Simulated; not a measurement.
# Which axis? Three views of SnClF

SnClF in the orthorhombic space group Pnma, a = 6.133 Å, b = 4.290 Å and c = 10.024 Å. The picture shows the structure after relaxing cell and atoms with PBEsol.

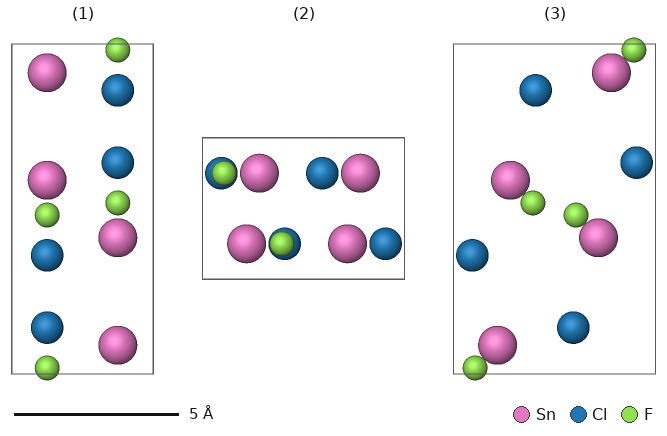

**Panel (1) looks down which axis?** Down a: its outline is spanned by b and c (4.29 by 10.02 Å), which the scale bar confirms.

**Panel (2) looks down which axis?** Down c: its outline is spanned by a and b (6.13 by 4.29 Å), which the scale bar confirms.

**Panel (3) looks down which axis?** Down b: its outline is spanned by a and c (6.13 by 10.02 Å), which the scale bar confirms.

The run says nothing on whether this crystal structure is the stable one.

Measured cost: 3.7 min on 1 thread of Intel Xeon 6975P-C (Granite Rapids), shared host (cell relaxation, PBEsol, SnClF, 12 atoms, k-mesh 5×6×3, cutoff 420 eV).
